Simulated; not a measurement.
## Molecular dynamics of C2H9AlO (part 1 of 3)

The run: molecular dynamics of C2H9AlO. Method and program: RKS CAM-B3LYP-D4/STO-3G.

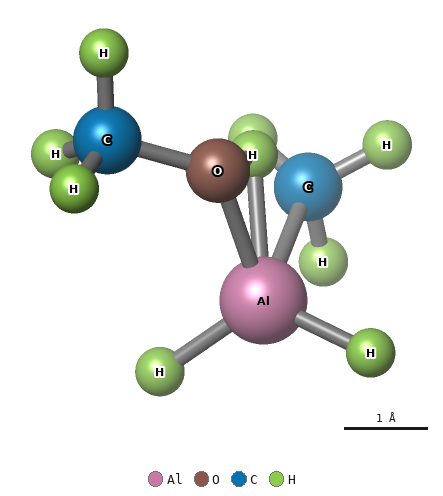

The structure as given in the input (ball-and-stick view, seen at a tilt). Sticks mark near contacts. Bond lengths as drawn: Al–C 2.13 Å, Al–H 1.58 to 1.80 Å, Al–O 1.86 Å, C–H 1.09 to 1.10 Å, C–O 1.41 Å and H–O 1.20 Å.

### The input
```yaml
crystal:
  periodic: [false, false, false]
  atoms:
    - {symbol: Al, position_ang: [-0.942571, -0.281012, 0.876731]}
    - {symbol: O, position_ang: [0.531904, 0.780087, 0.461761]}
    - {symbol: C, position_ang: [0.529525, 1.867576, -0.443184]}
    - {symbol: H, position_ang: [-1.025415, -0.701404, 2.400839]}
    - {symbol: H, position_ang: [-2.210090, 0.175417, 0.033369]}
    - {symbol: H, position_ang: [0.617918, -0.319630, -0.009956]}
    - {symbol: C, position_ang: [0.204237, -1.712166, -0.205149]}
    - {symbol: H, position_ang: [1.558449, 2.153258, -0.671030]}
    - {symbol: H, position_ang: [0.020686, 2.719625, 0.012602]}
    - {symbol: H, position_ang: [0.011387, 1.614954, -1.374605]}
    - {symbol: H, position_ang: [0.981176, -2.264008, 0.326649]}
    - {symbol: H, position_ang: [-0.709403, -2.325610, -0.133132]}
    - {symbol: H, position_ang: [0.432197, -1.707188, -1.274894]}
basis:
  gaussian: {orbitals: STO-3G}
hamiltonian: {xc: {name: CAM-B3LYP}, dispersion: d4}
md: {n_steps: 30, timestep: 1.0, temperature: 1500, ensemble: nvt_nose_hoover, seed: 364, initial_velocities: maxwell_boltzmann}
```

Command:
```bash
dft run in.yaml --threads 4 --pin off --events-out ev --progress --plain --max-ram 9574MiB
```

### Log
```
Functional definition: CAM-B3LYP
  name "CAM-B3LYP"
  cite "Yanai, Tew & Handy, Chem. Phys. Lett. 393, 51 (2004) doi:10.1016/j.cplett.2004.06.011"
  cite "Iikura, Tsuneda, Yanai & Hirao, J. Chem. Phys. 115, 3540 (2001) doi:10.1063/1.1383587"
  cite "Becke, Phys. Rev. A 38, 3098 (1988) doi:10.1103/PhysRevA.38.3098"
  cite "Lee, Yang & Parr, Phys. Rev. B 37, 785 (1988) doi:10.1103/PhysRevB.37.785"
  cite "Vosko, Wilk & Nusair, Can. J. Phys. 58, 1200 (1980) doi:10.1139/p80-159"
  parameter alpha = 0.19
  parameter beta = 0.46
  parameter omega = 0.33/bohr
  parameter ac = 0.81
  # Exact exchange under (alpha + beta erf(omega r))/r, Becke's under what is left of 1/r.
  exchange = (1 - alpha - beta)*b88_x + beta*b88_x_sr(omega) + alpha*exact_x + beta*exact_x_lr(omega)
  correlation = (1 - ac)*vwn5_c + ac*lyp_c
473 factors; integrals over basis functions are off by at most 2.2e-5 eV
210 factors; integrals over basis functions are off by at most 6.2e-7 eV
mean field evaluation 1: about -10725.7996 eV, gradient 2.2e1 eV
mean field evaluation 2: about -10726.8574 eV, gradient 1.4e1 eV
mean field evaluation 4: about -10727.3434 eV, gradient 6.6e-1 eV
mean field evaluation 8: about -10727.2751 eV, gradient 5.3e-3 eV
mean field -10727.27505088 eV, -394.2200869115 hartree, gradient 3.9e-5 eV, S^2 0.000000; 0 other end points of the search recorded, 0 dependent functions left out
the calculation of the forces begins
reference -10727.27514977 eV, -394.2200905457 hartree; 21, 21 occupied and 12, 12 virtual orbitals, 473 factors
md step     0: t =     0.00 fs  T =  1500.0 K  F+E_penalty+E_count = -10727.45744604 eV  E_kin = 2.132790 eV  conserved = -10725.32465606 eV  (21 SCF iters)
these checks for a lower state are left out or cut short: starts, cluster_reference, orbital_swaps, neighbouring_geometries, increment
473 factors; integrals over basis functions are off by at most 2.0e-5 eV
210 factors; integrals over basis functions are off by at most 6.8e-7 eV
mean field evaluation 16: about -10726.9633 eV, gradient 1.7e-1 eV
mean field -10726.96343322 eV, -394.2086351738 hartree, gradient 2.2e-5 eV, S^2 0.000000; 0 other end points of the search recorded, 0 dependent functions left out
the calculation of the forces begins
reference -10726.96353187 eV, -394.2086387991 hartree; 21, 21 occupied and 12, 12 virtual orbitals, 473 factors
md step     1: t =     1.00 fs  T =  1298.2 K  F+E_penalty+E_count = -10727.14548625 eV  E_kin = 1.845830 eV  conserved = -10725.29966202 eV  (25 SCF iters, 5 dispersion substeps)
[... from here on the SCF iterations and repeated set-up lines of each step are left out, up to the last step ...]
md step     2: t =     2.00 fs  T =  1092.1 K  F+E_penalty+E_count = -10726.82225549 eV  E_kin = 1.552845 eV  conserved = -10725.26946653 eV  (25 SCF iters, 5 dispersion substeps)
md step     3: t =     3.00 fs  T =  1121.3 K  F+E_penalty+E_count = -10726.88853488 eV  E_kin = 1.594374 eV  conserved = -10725.29434465 eV  (25 SCF iters, 5 dispersion substeps)
md step     4: t =     4.00 fs  T =  1197.6 K  F+E_penalty+E_count = -10727.02171986 eV  E_kin = 1.702800 eV  conserved = -10725.31931972 eV  (26 SCF iters, 5 dispersion substeps)
md step     5: t =     5.00 fs  T =  1077.9 K  F+E_penalty+E_count = -10726.84130692 eV  E_kin = 1.532680 eV  conserved = -10725.30930714 eV  (26 SCF iters, 5 dispersion substeps)
md step     6: t =     6.00 fs  T =   826.0 K  F+E_penalty+E_count = -10726.46097939 eV  E_kin = 1.174420 eV  conserved = -10725.28755155 eV  (26 SCF iters, 5 dispersion substeps)
md step     7: t =     7.00 fs  T =   658.8 K  F+E_penalty+E_count = -10726.20973834 eV  E_kin = 0.936686 eV  conserved = -10725.27438107 eV  (26 SCF iters, 5 dispersion substeps)
md step     8: t =     8.00 fs  T =   713.4 K  F+E_penalty+E_count = -10726.29342645 eV  E_kin = 1.014389 eV  conserved = -10725.28078669 eV  (26 SCF iters, 5 dispersion substeps)
md step     9: t =     9.00 fs  T =   915.0 K  F+E_penalty+E_count = -10726.60653049 eV  E_kin = 1.300961 eV  conserved = -10725.30793917 eV  (26 SCF iters, 5 dispersion substeps)
md step    10: t =    10.00 fs  T =  1010.0 K  F+E_penalty+E_count = -10726.75671320 eV  E_kin = 1.436143 eV  conserved = -10725.32378007 eV  (26 SCF iters, 5 dispersion substeps)
md step    11: t =    11.00 fs  T =   888.2 K  F+E_penalty+E_count = -10726.55342014 eV  E_kin = 1.262851 eV  conserved = -10725.29469872 eV  (26 SCF iters, 5 dispersion substeps)
md step    12: t =    12.00 fs  T =   798.1 K  F+E_penalty+E_count = -10726.40347440 eV  E_kin = 1.134753 eV  conserved = -10725.27376644 eV  (27 SCF iters, 5 dispersion substeps)
md step    13: t =    13.00 fs  T =   912.5 K  F+E_penalty+E_count = -10726.58964608 eV  E_kin = 1.297504 eV  conserved = -10725.29822961 eV  (27 SCF iters, 5 dispersion substeps)
md step    14: t =    14.00 fs  T =  1049.4 K  F+E_penalty+E_count = -10726.79489269 eV  E_kin = 1.492131 eV  conserved = -10725.31015501 eV  (26 SCF iters, 5 dispersion substeps)
md step    15: t =    15.00 fs  T =  1078.8 K  F+E_penalty+E_count = -10726.82176302 eV  E_kin = 1.533896 eV  conserved = -10725.29677094 eV  (26 SCF iters, 5 dispersion substeps)
md step    16: t =    16.00 fs  T =  1111.0 K  F+E_penalty+E_count = -10726.84908131 eV  E_kin = 1.579643 eV  conserved = -10725.27998568 eV  (22 SCF iters, 5 dispersion substeps)
md step    17: t =    17.00 fs  T =  1311.3 K  F+E_penalty+E_count = -10727.12957661 eV  E_kin = 1.864519 eV  conserved = -10725.27751217 eV  (25 SCF iters, 5 dispersion substeps)
md step    18: t =    18.00 fs  T =  1687.3 K  F+E_penalty+E_count = -10727.68521456 eV  E_kin = 2.399091 eV  conserved = -10725.30098871 eV  (25 SCF iters, 5 dispersion substeps)
md step    19: t =    19.00 fs  T =  2009.6 K  F+E_penalty+E_count = -10728.16626186 eV  E_kin = 2.857425 eV  conserved = -10725.32661242 eV  (25 SCF iters, 5 dispersion substeps)
md step    20: t =    20.00 fs  T =  2043.4 K  F+E_penalty+E_count = -10728.20500430 eV  E_kin = 2.905363 eV  conserved = -10725.32043431 eV  (25 SCF iters, 5 dispersion substeps)
md step    21: t =    21.00 fs  T =  1860.8 K  F+E_penalty+E_count = -10727.90875028 eV  E_kin = 2.645766 eV  conserved = -10725.28650047 eV  (25 SCF iters, 5 dispersion substeps)
md step    22: t =    22.00 fs  T =  1752.5 K  F+E_penalty+E_count = -10727.74978785 eV  E_kin = 2.491798 eV  conserved = -10725.28390420 eV  (25 SCF iters, 5 dispersion substeps)
md step    23: t =    23.00 fs  T =  1745.3 K  F+E_penalty+E_count = -10727.76885441 eV  E_kin = 2.481512 eV  conserved = -10725.31549384 eV  (24 SCF iters, 5 dispersion substeps)
md step    24: t =    24.00 fs  T =  1584.9 K  F+E_penalty+E_count = -10727.54118110 eV  E_kin = 2.253474 eV  conserved = -10725.31792249 eV  (25 SCF iters, 5 dispersion substeps)
md step    25: t =    25.00 fs  T =  1240.9 K  F+E_penalty+E_count = -10727.01974275 eV  E_kin = 1.764368 eV  conserved = -10725.28732725 eV  (25 SCF iters, 5 dispersion substeps)
md step    26: t =    26.00 fs  T =   974.1 K  F+E_penalty+E_count = -10726.62419220 eV  E_kin = 1.385006 eV  conserved = -10725.27255463 eV  (25 SCF iters, 5 dispersion substeps)
md step    27: t =    27.00 fs  T =   935.4 K  F+E_penalty+E_count = -10726.58061791 eV  E_kin = 1.330000 eV  conserved = -10725.28530149 eV  (25 SCF iters, 5 dispersion substeps)
md step    28: t =    28.00 fs  T =  1023.6 K  F+E_penalty+E_count = -10726.72123492 eV  E_kin = 1.455369 eV  conserved = -10725.30200696 eV  (25 SCF iters, 5 dispersion substeps)
md step    29: t =    29.00 fs  T =  1069.7 K  F+E_penalty+E_count = -10726.79455494 eV  E_kin = 1.520999 eV  conserved = -10725.31135291 eV  (25 SCF iters, 5 dispersion substeps)
these checks for a lower state are left out or cut short: starts, cluster_reference, orbital_swaps, neighbouring_geometries, increment
476 factors; integrals over basis functions are off by at most 6.2e-5 eV
210 factors; integrals over basis functions are off by at most 6.7e-7 eV
mean field -10726.51143883 eV, -394.1920246866 hartree, gradient 1.3e-5 eV, S^2 0.000000; 0 other end points of the search recorded, 0 dependent functions left out
the calculation of the forces begins
reference -10726.51153760 eV, -394.1920283162 hartree; 21, 21 occupied and 12, 12 virtual orbitals, 476 factors
476 factors; integrals over basis functions are off by at most 6.2e-5 eV
210 factors; integrals over basis functions are off by at most 6.7e-7 eV
mean field -10726.51143883 eV, -394.1920246866 hartree, gradient 1.3e-5 eV, S^2 0.000000; 1 other end points of the search recorded, 0 dependent functions left out
the calculation of the forces begins
reference -10726.51153760 eV, -394.1920283162 hartree; 21, 21 occupied and 12, 12 virtual orbitals, 476 factors
md step    30: t =    30.00 fs  T =  1010.7 K  F+E_penalty+E_count = -10726.69423061 eV  E_kin = 1.437137 eV  conserved = -10725.29662725 eV  (23 SCF iters, 5 dispersion substeps)
```

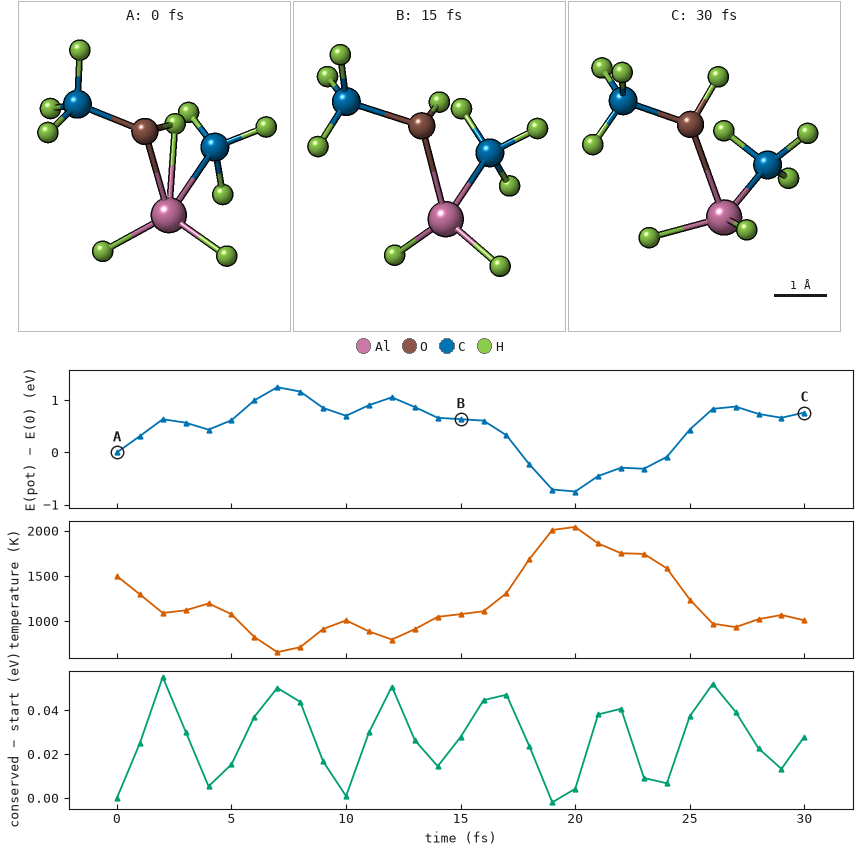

Frames of the molecular dynamics (ball-and-stick, seen at a tilt) above the curves, on which the letters mark them. The trajectory kept here has 31 frames over 30 fs. The temperature starts at 1500 K, ranges from 659 to 2043 K and averages 1402 K over the second half. The potential energy ends 0.763 eV above its first value. The conserved quantity stays within 0.057 eV. After an unweighted best fit of the last frame on the first, the root-mean-square displacement is 0.62 Å, and H6 has moved furthest (1.02 Å).

```
Total energy: -10726.69432938 eV, -394.1987457901 hartree
Atom 0 at    -0.962037    -0.471259     0.853261 Å, force     0.155155     5.824491     3.201899 eV/Å
Atom 1 at     0.610755     0.811757     0.292634 Å, force     2.908275    -2.649078     0.409573 eV/Å
Atom 2 at     0.581996     2.030626    -0.421282 Å, force     1.531502    -0.626162    -3.183691 eV/Å
Atom 3 at    -0.599822     0.128489     2.250866 Å, force    -0.372414    -1.854062    -0.332894 eV/Å
Atom 4 at    -1.809763     0.714041     0.412666 Å, force    -0.706749    -1.299653    -0.906033 eV/Å
Atom 5 at     1.619927     0.493117     0.122872 Å, force    -2.627354     0.230520     0.737461 eV/Å
Atom 6 at    -0.070310    -1.765272    -0.027389 Å, force     3.445355     0.201698     0.965685 eV/Å
Atom 7 at     1.311431     2.718600    -0.023428 Å, force     0.855390     0.869567     0.138157 eV/Å
Atom 8 at    -0.370934     2.418704    -0.287303 Å, force    -2.912602     1.370115     0.297034 eV/Å
Atom 9 at     0.745666     1.853790    -1.553020 Å, force    -0.081258     0.520504     1.626124 eV/Å
Atom 10 at     0.933827    -1.883733     0.532228 Å, force    -1.860777    -0.106498    -1.124464 eV/Å
Atom 11 at    -0.392747    -2.703767    -0.349278 Å, force    -0.826156    -1.852999    -0.685367 eV/Å
Atom 12 at     0.155046    -1.114126    -0.862255 Å, force     0.491633    -0.628445    -1.143484 eV/Å
Dipole moment:     0.418693     0.121585    -0.407027 e Å
```

### Trajectory as extended XYZ (Å, eV, eV/Å), 31 frames, from step=0 to step=30
```
13
Properties=species:S:1:pos:R:3:forces:R:3 step=0 time_fs=0.0 energy=-10727.45745 temperature=1500.0
Al   -0.9426   -0.2810    0.8767   -1.3952   0.4355   0.5150
O     0.5319    0.7801    0.4618   -0.3555  -3.1339   1.2916
C     0.5295    1.8676   -0.4432   -0.3874   0.1690  -0.5677
H    -1.0254   -0.7014    2.4008    0.1944   0.5199  -1.8083
H    -2.2101    0.1754    0.0334    1.5646  -0.5901   0.9834
H     0.6179   -0.3196   -0.0100    0.7172   1.1583  -0.0520
C     0.2042   -1.7122   -0.2051   -0.6096   0.7530   0.4272
H     1.5584    2.1533   -0.6710    0.5288   0.2483  -0.2345
H     0.0207    2.7196    0.0126   -0.2289   0.5414   0.1519
H     0.0114    1.6150   -1.3746   -0.2032   0.0964  -0.6118
H     0.9812   -2.2640    0.3266    0.0356  -0.0060  -0.0448
H    -0.7094   -2.3256   -0.1331    0.0595  -0.1872  -0.0377
H     0.4322   -1.7072   -1.2749    0.0796  -0.0046  -0.0123
13
Properties=species:S:1:pos:R:3:forces:R:3 step=1 time_fs=1.0 energy=-10727.14549 temperature=1298.2
Al   -0.9489   -0.2808    0.8824   -1.1444  -0.0041   0.5376
O     0.5460    0.7764    0.4565   -0.7199  -2.8435   1.0014
C     0.5370    1.8865   -0.4448   -0.9091  -2.4179  -1.2098
H    -1.0520   -0.7451    2.4100    0.2618   0.7462  -2.0121
H    -2.2325    0.0906    0.0158    1.6597  -0.3364   1.0551
H     0.6068   -0.3095   -0.0592    0.6315   1.1263   0.3781
C     0.1988   -1.7178   -0.2053    1.3820   1.7219   2.1038
H     1.5491    2.1700   -0.6208    1.4927   0.6376  -0.7281
H    -0.0040    2.6920   -0.0617   -1.2386   2.3397   1.4477
H    -0.0068    1.6093   -1.3617    0.4096   0.0999  -0.6569
H     0.9985   -2.2681    0.3387   -0.6423   0.4278  -0.5129
H    -0.6733   -2.3008   -0.1594   -1.8127  -1.4946   0.2689
H     0.4116   -1.7004   -1.2399    0.6296  -0.0030  -1.6728
```

Run time: a run of the calculation behind this (13 atoms in its input) took 32 s of wall time on 4 threads of Arm Neoverse N1. The host was shared, so the time is rough. The program was a development build.
